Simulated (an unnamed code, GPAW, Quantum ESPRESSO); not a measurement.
# Monolayer HgI2: surface electronic structure, part 4 of 8

Wanted: the bands by layer, the work function or ionisation potential, and valence spectra of monolayer HgI2. Spin–orbit coupling is left out of the bands unless a step names it.

unnamed code, Quantum ESPRESSO 7.5 and GPAW 26.7.0; DFT, LDA, plane-wave PAW, default files, scalar-relativistic (the session's first sound run).

So far, gap on the k-mesh (eV): step 2 (the crystal that the slab is cut from) 1.89.

## 5. With PBEsol

This step: DFT, PBEsol, plane-wave PAW, default files, scalar-relativistic (unnamed code).

The run is repeated with PBEsol on the same cell, to see how much the levels hang on the functional.

File input.yaml:

```yaml
crystal:
  lattice:
    - [4.1156371563, 0.1911561297, 0.0]
    - [1.902785828, 3.6543694341, 0.0]
    - [0.0, 0.0, 18.7046551]
  atoms:
    - { symbol: I, position: [0.6723043492, 0.6723043492, 0.5926427811] }
    - { symbol: Hg, position: [0.3413012004, 0.3413012004, 0.500012683] }
    - { symbol: I, position: [0.0102944504, 0.0102944504, 0.4073818069] }
kpoints:
  mp_grid: { grid: [8, 8, 1] }
scf:
  occupations: { method: fermi_dirac, width: 0.02 }
  n_extra_bands: 8
hamiltonian:
  xc: pbesol
  pseudopotentials: { kind: paw }
output:
  forces: true
  write_potential: true
  volumetric_format: []
  eigenstates:
    kpoints:
      - [0.5, 0.0, 0.0]
      - [0.45833333, 0.0, 0.0]
      - [0.41666667, 0.0, 0.0]
      - [0.375, 0.0, 0.0]
      - [0.33333333, 0.0, 0.0]
      - [0.29166667, 0.0, 0.0]
      # [... 38 more points ...]
      - [0.04545455, -0.04545455, 0.0]
      - [0.02272727, -0.02272727, 0.0]
    e_range: [-8.0, 6.0]
    unfold:
      supercell_matrix: [[1, 0, 0], [0, 1, 0], [0, 0, 1]]
      layers:
        axis: 3
        edges: [0.193531, 0.43054, 0.467935, 0.53209, 0.569467, 0.806493]
```

The run is started by

```sh
$ dft run input.yaml --threads 8 --pin off --max-ram 14336MiB --backend cpu --events-out ev --progress --plain --runs-dir out
```

Numbers of over 12 decimals in the logs are rounded to 6 here.

Log:

```text
[...]
Crystal: 3 atoms, lattice volume = 274.516 Å³
Basis set: ecut = 420 eV, 5315 PW (Γ), exchange–correlation on 60×60×256 points (8 copies of the dense FFT grid, shifted against one another)
Bands: 35, of which v1, the nominal top of the filled ones, is band 27 counted from 1 (26 counted from 0)
Symmetry: 4 space group operations
[...]
k-points: 21 of 64
[...]
SCF iter   1: F=—  HF=-28533.207795 eV  |F-HF|=—  |Δ(HF+E_count)|=         —  Δρ=1.83e-3  dr2=7.10e-3  ethr=1.77e-3  ⟨swp⟩=11.6  Hψ=4127  notcnv=0  defer=3
[...]
SCF iter   7: F=-28533.206819 eV  HF=-28533.206819 eV  |F-HF|=2.19e-9  |Δ(HF+E_count)|=   2.06e-7  Δρ=1.27e-6  dr2=8.12e-9  ethr=1.37e-10  ⟨swp⟩=12.2  Hψ=5026  notcnv=0
SCF 1 converged in 7 iterations: F = -28533.206819 eV  dr2 = 8.12e-9
[...]
SCF converged after 7 iterations
an eigenvalue changed by more than its tolerance at an iteration that met the thresholds in force, so the SCF went on 1 time: the last check found none over its tolerance
Free energy (F): -28533.206819 eV
[...]
Internal energy: -28533.206819 eV  (E = F + TS)
E sigma→0 (E₀):  -28533.206819 eV
Fermi energy:    -0.147867 eV
[...]
--- Forces (eV/Å), atoms counted from 1 ---
  atom   1  I      0.00686288     0.00438510     0.31020650
  atom   2  Hg     0.00000000    -0.00000000     0.00000000
  atom   3  I     -0.00686288    -0.00438510    -0.31020650
  max |Σ_I F_I| component: 0.00e0 eV/Å
--- Band table (eV; the first three rows and the last of 21) ---
  k-point 0: bands = [... 23 lower, -1.5014, -1.4466, -0.7758, -0.7704, 1.2284, 3.3679, 4.6621, 4.7060, ... 4 higher]
  k-point 1: bands = [... 23 lower, -2.0834, -1.6552, -1.3702, -0.8459, 1.5868, 3.9628, 4.5068, 4.8310, ... 4 higher]
  k-point 2: bands = [... 23 lower, -2.5086, -2.0658, -1.7770, -0.9690, 1.4206, 3.9791, 5.0370, 5.2487, ... 4 higher]
  k-point 20: bands = [... 23 lower, -3.0259, -2.5916, -1.4080, -1.0801, 0.4861, 3.8214, 4.9118, 5.3222, ... 4 higher]
```

Wall time 7.2 s (8 threads of Arm Neoverse N1, shared host); peak memory 0.92 GiB.

Numbers from this step:

```
free energy                                                         : -28533.2068 eV
Fermi energy                                                        : -0.1479 eV
gap on the k-mesh                                                   : 1.253 eV
ionisation potential, upper face                                    : 5.765 eV
upper vacuum level less the lowest empty level (Kohn–Sham affinity) : 4.512 eV
ionisation potential, lower face                                    : 5.765 eV
```

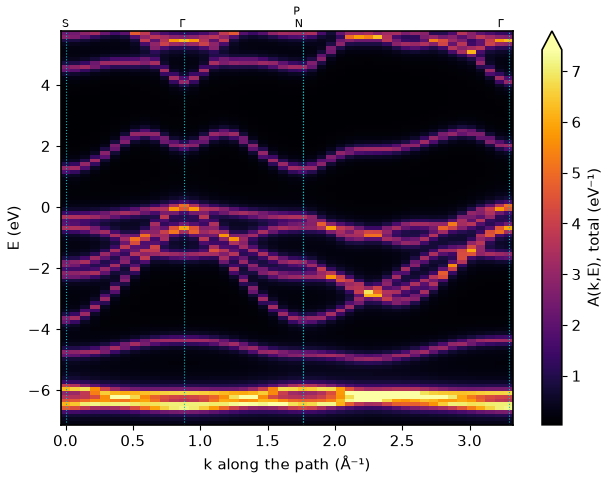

A(k,E), total over k along the path and E. Zero: valence-band maximum.

Peaks of A(k,E) at the labelled points: for each region the eleven nearest the zero at most, each over 6 % of that point's highest, and the highest may be left out; weight and spread sum the levels within three half widths or 0.3 eV, so near peaks share levels. Peaks of the spectral function, the first 40 of 113 rows:

```tsv
point	weight on	E (eV)	A (1/eV)	weight near the peak	rms spread of levels (eV)
S	total	-5.94	6.739	2	0.012
S	total	-4.78	3.277	1	0
S	total	-3.68	3.246	1	0
S	total	-2.22	3.461	1	0
S	total	-1.86	3.475	1	0
S	total	-0.68	3.454	1	0
S	total	-0.32	3.466	1	0
S	total	1.26	3.194	1	0
S	total	4.54	3.211	1	0
S	total	5.64	3.328	1	0
S	top	-5.94	0.159	0.041	0.005
S	top	-4.78	0.476	0.146	0
S	top	-3.68	1.006	0.313	0
S	top	-2.22	1.021	0.294	0
S	top	-1.86	1.086	0.315	0
S	top	-0.66	0.992	0.281	0
S	top	-0.32	1.258	0.371	0
S	top	1.26	0.825	0.258	0
S	top	4.54	0.884	0.275	0
S	top	5.64	1.096	0.331	0
S	middle	-5.94	5.256	1.585	0.012
S	middle	-4.78	1.537	0.467	0
S	middle	-3.68	0.41	0.119	0
S	middle	-2.22	0.582	0.171	0
S	middle	-1.86	0.385	0.104	0
S	middle	-0.68	0.609	0.182	0
S	middle	-0.32	0.362	0.097	0
S	middle	1.26	0.795	0.25	0
S	middle	4.54	0.53	0.165	0
S	middle	5.64	0.471	0.14	0
Γ	total	-6.54	8.231	3	0.051
Γ	total	-6.12	6.952	2	0.001
Γ	total	-4.36	3.238	1	0
Γ	total	-1.58	3.298	1	0
Γ	total	-0.7	6.093	2	0.027
Γ	total	0	6.503	2	0.003
Γ	total	2	3.226	1	0
Γ	total	4.14	3.252	1	0
Γ	total	5.46	6.244	2	0.022
Γ	top	-6.5	0.217	0.085	0.054
```

From the valence-band maximum. Planar mean, electrostatic potential against z:

```tsv
z (Å)	planar mean, electrostatic potential (eV)
0	5.76
2	5.76
4	5.76
6	5.31
8	-1.67
10	-3.13
12	2.08
14	5.76
16	5.76
18	5.76
```

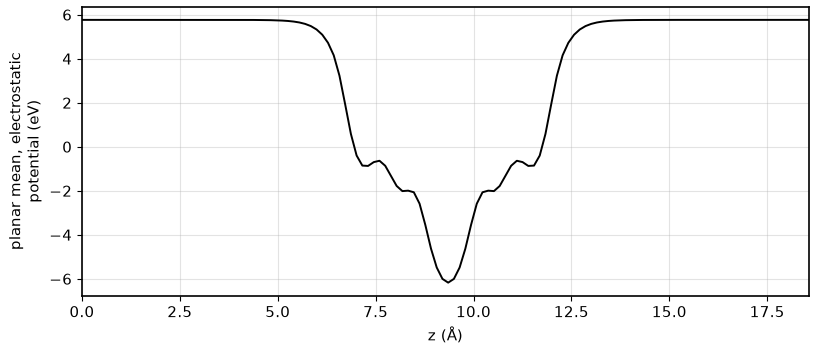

Planar mean, electrostatic potential, plotted against z.

Levels are drawn here with a half width of 0.1 eV, so heights of A(k,E) don't compare between steps with other widths.

The two runs compared:

```tsv
quantity	this run	base run	difference
ionisation potential, upper face (eV)	5.765	5.9431	-0.178
upper vacuum level less the lowest empty level (Kohn–Sham affinity) (eV)	4.5118	4.7625	-0.251
gap on the k-mesh (eV)	1.2532	1.1806	0.0726
```

The two runs differ clearly in the gap on the k-mesh: 1.25 eV against 1.18 eV.

## 6. Quantum ESPRESSO: self-consistent run

This step: DFT, LDA, plane waves, ultrasoft GBRV pseudopotentials, scalar-relativistic (Quantum ESPRESSO 7.5).

The main run's cell is run in Quantum ESPRESSO, with other potentials, to see which digits hang on the program.

File scf.in:

```
&control
  calculation = 'scf'
  prefix = 'pes'
  outdir = './tmp'
  pseudo_dir = './pp'
  tprnfor = .true.
/
&system
  ibrav = 0
  nat = 3
  ntyp = 2
  ecutwfc = 40.0
  ecutrho = 200.0
  occupations = 'smearing'
  nbnd = 21
  smearing = 'fd'
  degauss = 0.00147
/
&electrons
  conv_thr = 3e-09
  mixing_beta = 0.3
  electron_maxstep = 120
  mixing_mode = 'local-TF'
/
ATOMIC_SPECIES
I 126.9045 i_lda_v1.uspp.F.UPF
Hg 200.5920 hg_lda_v1.uspp.F.UPF
CELL_PARAMETERS angstrom
 4.115637156 0.191156130 -0.000000000
 1.902785828 3.654369434 -0.000000000
 -0.000000000 -0.000000000 18.704655100
ATOMIC_POSITIONS crystal
I 0.672304349 0.672304349 0.592642781
Hg 0.341301200 0.341301200 0.500012683
I 0.010294450 0.010294450 0.407381807
K_POINTS automatic
8 8 1 0 0 0
```

The run is started by

```sh
$ OMP_NUM_THREADS=1 mpirun -n 8 pw.x -nk 8 -in scf.in > scf.out
```

Log:

```text
Program PWSCF v.7.5 starts

     This program is part of the open-source Quantum ESPRESSO suite
     for quantum simulation of materials; please cite
         "P. Giannozzi et al., J. Phys.:Condens. Matter 21 395502 (2009);
         "P. Giannozzi et al., J. Phys.:Condens. Matter 29 465901 (2017);
         "P. Giannozzi et al., J. Chem. Phys. 152 154105 (2020);
          URL
     in publications or presentations arising from this work. More details at

     Parallel version (MPI & OpenMP), running on       8 processor cores
     Number of MPI processes:                 8
     Threads/MPI process:                     1

     MPI processes distributed on     1 nodes
     3583 MiB available memory on the printing compute node when the environment starts

     Current dimensions of program PWSCF are:
     Max number of different atomic species (ntypx) = 10
     Max number of k-points (npk) =  40000
     Max angular momentum in pseudopotentials (lmaxx) =  4

     K-points division:     npool     =       8
     Subspace diagonalization in iterative solution of the eigenvalue problem:
     a serial algorithm will be used

     G-vector sticks info
     --------------------
     sticks:   dense  smooth     PW     G-vecs:    dense   smooth      PW
     Sum         847     673    203                88573    63391   10877

     Using Slab Decomposition

     bravais-lattice index     =            0
     lattice parameter (alat)  =       7.7858  a.u.
     unit-cell volume          =    1852.5236 (a.u.)^3
     number of atoms/cell      =            3
     number of atomic types    =            2
     number of electrons       =        26.00
     number of Kohn-Sham states=           21
     kinetic-energy cutoff     =      40.0000  Ry
     charge density cutoff     =     200.0000  Ry
     scf convergence threshold =      3.0E-09
     mixing beta               =       0.3000
     number of iterations used =            8  local-TF  mixing
     Exchange-correlation= SLA  PZ   NOGX NOGC
                           (   1   1   0   0   0   0   0)

     celldm(1)=   7.785811  celldm(2)=   0.000000  celldm(3)=   0.000000
     celldm(4)=   0.000000  celldm(5)=   0.000000  celldm(6)=   0.000000

     crystal axes: (cart. coord. in units of alat)
               a(1) = (   0.998923   0.046396  -0.000000 )
               a(2) = (   0.461833   0.886967  -0.000000 )
               a(3) = (  -0.000000  -0.000000   4.539883 )

     reciprocal axes: (cart. coord. in units 2 pi/alat)
               b(1) = (  1.025888 -0.534168  0.000000 )
               b(2) = ( -0.053663  1.155379  0.000000 )
               b(3) = (  0.000000  0.000000  0.220270 )

     PseudoPot. # 1 for I  read from file:
     ./pp/i_lda_v1.uspp.F.UPF
     Pseudo is Ultrasoft + core correction, Zval =  7.0
     Generated by new atomic code, or converted to UPF format
     Using radial grid of  893 points,  6 beta functions with:
                l(1) =   0
                l(2) =   0
                l(3) =   1
                l(4) =   1
                l(5) =   2
                l(6) =   2
     Q(r) pseudized with  8 coefficients,  rinner =    1.500   1.500   1.500
                                                       1.500   1.500

     PseudoPot. # 2 for Hg read from file:
     ./pp/hg_lda_v1.uspp.F.UPF
     Pseudo is Ultrasoft + core correction, Zval = 12.0
     Generated by new atomic code, or converted to UPF format
     Using radial grid of  985 points,  6 beta functions with:
                l(1) =   0
                l(2) =   0
                l(3) =   1
                l(4) =   1
                l(5) =   2
                l(6) =   2
     Q(r) pseudized with  8 coefficients,  rinner =    2.000   2.000   2.000
                                                       2.000   2.000

     atomic species   valence    mass     pseudopotential
     I                 7.00   126.90450     I ( 1.00)
     Hg               12.00   200.59200     Hg( 1.00)

     No symmetry found

   Cartesian axes

     site n.     atom                  positions (alat units)
         1        I      tau(   1) = (   0.9820726   0.6275042   2.6905290  )
         2        Hg     tau(   2) = (   0.4985578   0.3185580   2.2699992  )
         3        I      tau(   3) = (   0.0150377   0.0096085   1.8494659  )

     number of k points=    34  Fermi-Dirac smearing, width (Ry)=  0.0015
                       cart. coord. in units 2pi/alat
        k(    1) = (   0.0000000   0.0000000   0.0000000), wk =   0.0312500
        k(    2) = (  -0.0067079   0.1444224   0.0000000), wk =   0.0625000
        k(    3) = (  -0.0134158   0.2888449   0.0000000), wk =   0.0625000
        k(    4) = (  -0.0201237   0.4332673   0.0000000), wk =   0.0625000
        k(    5) = (   0.0268316  -0.5776897   0.0000000), wk =   0.0312500
        k(    6) = (   0.1282360  -0.0667709   0.0000000), wk =   0.0625000
        k(    7) = (   0.1215281   0.0776515   0.0000000), wk =   0.0625000
        k(    8) = (   0.1148202   0.2220739   0.0000000), wk =   0.0625000
        k(    9) = (   0.1081124   0.3664964   0.0000000), wk =   0.0625000
        k(   10) = (   0.1550676  -0.6444607   0.0000000), wk =   0.0625000
        k(   11) = (   0.1483597  -0.5000382   0.0000000), wk =   0.0625000
        k(   12) = (   0.1416518  -0.3556158   0.0000000), wk =   0.0625000
        k(   13) = (   0.1349439  -0.2111934   0.0000000), wk =   0.0625000
        k(   14) = (   0.2564720  -0.1335419   0.0000000), wk =   0.0625000
        k(   15) = (   0.2497642   0.0108806   0.0000000), wk =   0.0625000
        k(   16) = (   0.2430563   0.1553030   0.0000000), wk =   0.0625000
[...]
k(   27) = (   0.4048317  -0.6335801   0.0000000), wk =   0.0625000
        k(   28) = (   0.3981238  -0.4891577   0.0000000), wk =   0.0625000
        k(   29) = (   0.3914159  -0.3447353   0.0000000), wk =   0.0625000
        k(   30) = (  -0.5129441   0.2670838   0.0000000), wk =   0.0312500
        k(   31) = (  -0.5196520   0.4115062   0.0000000), wk =   0.0625000
        k(   32) = (  -0.5263599   0.5559286   0.0000000), wk =   0.0625000
        k(   33) = (  -0.5330677   0.7003511   0.0000000), wk =   0.0625000
        k(   34) = (  -0.4861125  -0.3106060   0.0000000), wk =   0.0312500

     Dense  grid:    88573 G-vectors     FFT dimensions: (  36,  36, 160)

     Smooth grid:    63391 G-vectors     FFT dimensions: (  32,  32, 144)

     Check: negative core charge=   -0.000002

[...]
negative rho (up, down):  9.164E-05 0.000E+00

     total energy              =    -236.93679515 Ry
     estimated scf accuracy    <       0.00000028 Ry

     iteration # 15     ecut=    40.00 Ry     beta= 0.30
     Davidson diagonalization with overlap
     ethr =  1.08E-09,  avg # of iterations =  2.1

     negative rho (up, down):  9.122E-05 0.000E+00

     total energy              =    -236.93679515 Ry
     estimated scf accuracy    <       0.00000005 Ry

     iteration # 16     ecut=    40.00 Ry     beta= 0.30
     Davidson diagonalization with overlap
     ethr =  1.87E-10,  avg # of iterations =  3.0

     negative rho (up, down):  9.206E-05 0.000E+00

     End of self-consistent calculation

          k = 0.0000 0.0000 0.0000 (  7921 PWs)   bands (ev):

   -14.7524 -14.1120  -8.4402  -8.4171  -8.3212  -7.9822  -7.9797  -6.2628
    -3.4497  -2.5908  -2.5356  -1.8473  -1.8420   0.0019   2.2076   3.4751
     3.6089   4.2103   4.2226   4.4871   5.5670

          k =-0.0067 0.1444 0.0000 (  7903 PWs)   bands (ev):

   -14.6563 -14.0821  -8.4153  -8.3959  -8.2594  -8.0017  -7.9804  -6.3100
    -3.3553  -3.1782  -2.7430  -2.4546  -1.9195   0.3818   2.8071   3.3615
     3.7263   3.9677   4.4949   4.8752   5.6045

          k =-0.0134 0.2888 0.0000 (  7898 PWs)   bands (ev):

   -14.4048 -14.0091  -8.3702  -8.3392  -8.1071  -8.0700  -7.9467  -6.4692
    -4.2162  -3.5985  -3.1534  -2.8661  -2.0438   0.2386   2.8104   3.9247
     4.0950   4.6645   4.8623   5.1911   5.3080

          k =-0.0201 0.4333 0.0000 (  7890 PWs)   bands (ev):

   -14.1190 -13.9338  -8.3649  -8.3221  -8.1622  -7.9143  -7.8637  -6.6460
    -5.1324  -4.0159  -3.5532  -2.6028  -2.1316  -0.4209   2.7301   3.8133
     4.5518   4.8274   4.9042   5.4897   5.8516

          k = 0.0268-0.5777 0.0000 (  7922 PWs)   bands (ev):

   -13.9906 -13.8986  -8.4032  -8.3710  -8.1581  -7.8164  -7.7947  -6.6956
    -5.5498  -4.0704  -3.7155  -2.5174  -2.1628  -0.6976   2.6272   3.7109
     4.2481   4.7495   5.9396   6.0842   6.1867

          k = 0.1282-0.0668 0.0000 (  7903 PWs)   bands (ev):

   -14.6563 -14.0821  -8.4153  -8.3959  -8.2594  -8.0017  -7.9804  -6.3100
    -3.3553  -3.1782  -2.7430  -2.4546  -1.9195   0.3818   2.8071   3.3615
     3.7263   3.9677   4.4949   4.8752   5.6045

          k = 0.1215 0.0777 0.0000 (  7889 PWs)   bands (ev):

   -14.6563 -14.0832  -8.4159  -8.3898  -8.2602  -8.0043  -7.9803  -6.3141
    -3.3559  -3.2188  -2.7023  -2.4487  -1.9229   0.3893   2.8094   3.3593
     3.7283   3.9709   4.4910   4.8864   5.5997

          k = 0.1148 0.2221 0.0000 (  7893 PWs)   bands (ev):

   -14.4817 -14.0325  -8.3745  -8.3477  -8.1635  -8.0311  -7.9751  -6.4242
    -3.7657  -3.6223  -3.2424  -2.4669  -2.3232   0.5024   3.2423   3.5329
     3.9106   4.2531   4.8204   5.2054   5.4519

          k = 0.1081 0.3665 0.0000 (  7917 PWs)   bands (ev):

[...]
4.3736   4.8346   5.0237   5.3282   5.5787

          k = 0.1551-0.6445 0.0000 (  7932 PWs)   bands (ev):

[...]
4.3189   4.6176   5.5614   6.1540   6.4491

          k = 0.1484-0.5000 0.0000 (  7934 PWs)   bands (ev):

[...]
4.3486   4.6125   5.5561   6.1683   6.4530

          k = 0.1417-0.3556 0.0000 (  7910 PWs)   bands (ev):

[...]
4.4055   4.8117   4.9978   5.3301   5.5748

          k = 0.1349-0.2112 0.0000 (  7884 PWs)   bands (ev):

[...]
3.9054   4.2413   4.8124   5.1858   5.4377

          k = 0.2565-0.1335 0.0000 (  7898 PWs)   bands (ev):

[...]
4.0950   4.6645   4.8623   5.1911   5.3080

          k = 0.2498 0.0109 0.0000 (  7893 PWs)   bands (ev):

[...]
3.9106   4.2531   4.8204   5.2054   5.4519

          k = 0.2431 0.1553 0.0000 (  7904 PWs)   bands (ev):

[...]
4.0986   4.6635   4.8770   5.1783   5.3329

          k = 0.2363 0.2997 0.0000 (  7918 PWs)   bands (ev):

[...]
k = 0.2833-0.7112 0.0000 (  7934 PWs)   bands (ev):

[...]
k = 0.2766-0.5668 0.0000 (  7942 PWs)   bands (ev):

[...]
k = 0.2699-0.4224 0.0000 (  7940 PWs)   bands (ev):

[...]
k = 0.2632-0.2780 0.0000 (  7910 PWs)   bands (ev):

[...]
k = 0.3847-0.2003 0.0000 (  7890 PWs)   bands (ev):

[...]
k = 0.3780-0.0559 0.0000 (  7917 PWs)   bands (ev):

[...]
k = 0.3713 0.0885 0.0000 (  7918 PWs)   bands (ev):

[...]
k = 0.3646 0.2330 0.0000 (  7892 PWs)   bands (ev):

[...]
k = 0.4115-0.7780 0.0000 (  7928 PWs)   bands (ev):

[...]
k = 0.4048-0.6336 0.0000 (  7946 PWs)   bands (ev):

[...]
5.0735   5.4426   5.9672   6.2896   6.3550

          k = 0.3981-0.4892 0.0000 (  7942 PWs)   bands (ev):

[...]
5.0642   5.4190   5.9563   6.2933   6.3676

          k = 0.3914-0.3447 0.0000 (  7934 PWs)   bands (ev):

[...]
4.3486   4.6125   5.5561   6.1683   6.4530

          k =-0.5129 0.2671 0.0000 (  7922 PWs)   bands (ev):

[...]
4.2481   4.7495   5.9396   6.0842   6.1867

          k =-0.5197 0.4115 0.0000 (  7932 PWs)   bands (ev):

   -13.9924 -13.9018  -8.3672  -8.2982  -8.1314  -7.8857  -7.8460  -6.7312
    -5.3116  -4.1383  -3.9417  -2.6325  -2.4149  -0.3181   3.1345   3.9353
     4.3189   4.6176   5.5614   6.1540   6.4491

          k =-0.5264 0.5559 0.0000 (  7934 PWs)   bands (ev):

   -13.9931 -13.9076  -8.3517  -8.1632  -8.0456  -8.0118  -7.9306  -6.7789
    -4.9335  -4.5190  -3.9014  -2.9981  -2.4334   0.0348   3.3853   3.9271
     5.0225   5.1933   5.7377   5.7604   6.1471

          k =-0.5331 0.7004 0.0000 (  7928 PWs)   bands (ev):

   -13.9884 -13.9108  -8.3522  -8.2898  -8.1368  -7.8922  -7.8501  -6.7561
    -5.3123  -4.1391  -3.9466  -2.6078  -2.4082  -0.3178   3.1887   3.9344
     4.3610   4.6156   5.5524   6.1544   6.4414

          k =-0.4861-0.3106 0.0000 (  7918 PWs)   bands (ev):

   -13.9849 -13.9113  -8.3998  -8.3480  -8.1628  -7.8204  -7.8019  -6.7290
    -5.5493  -4.1110  -3.6817  -2.4849  -2.1534  -0.6945   2.6685   3.7583
     4.2308   4.7823   5.9221   6.0772   6.1731

     the Fermi energy is    -1.1115 ev

!    total energy              =    -236.93679516 Ry
     estimated scf accuracy    <          2.2E-10 Ry
     smearing contrib. (-TS)   =      -0.00000000 Ry
     internal energy E=F+TS    =    -236.93679516 Ry

     The total energy is F=E-TS. E is the sum of the following terms:
     one-electron contribution =    -544.36785616 Ry
     hartree contribution      =     282.61808208 Ry
     xc contribution           =    -133.58376525 Ry
     ewald contribution        =     158.39674416 Ry

     convergence has been achieved in  16 iterations

     negative rho (up, down):  9.206E-05 0.000E+00

     Forces acting on atoms (cartesian axes, Ry/au):

     atom    1 type  1   force =     0.00022241    0.00014177    0.00510244
     atom    2 type  2   force =    -0.00000136   -0.00000057   -0.00000198
     atom    3 type  1   force =    -0.00022105   -0.00014120   -0.00510046

     Total force =     0.007224     Total SCF correction =     0.000003

     XML data file, charge density, pseudopotentials, collected wavefunctions

     Called by init_run:

     Called by electrons:

     Called by c_bands:

     Called by *egterg:

     Called by h_psi:

     General routines

     Parallel routines

=------------------------------------------------------------------------------=
   JOB DONE.
=------------------------------------------------------------------------------=
```

This step gave:

* free energy: -3223.6893 eV
* Fermi energy: -1.111 eV
* gap on the k-mesh: 1.144 eV

(Continued in part 5 of 8.)

[Logs are printed without paths, hosts, clocks, repeated set-up lines and the standing remarks that a program may print on its own settings, such as how far it seeks lower states.]

[Hosts, paths, dates, database ids (printed as entryN), source tags and the programs' standing remarks are cut or masked in the printed files.]

[Maps of the electrostatic potential energy from the unnamed code leave out the sawtooth potential of an applied field or a dipole correction, so their vacuum need not be flat; work functions include it.]
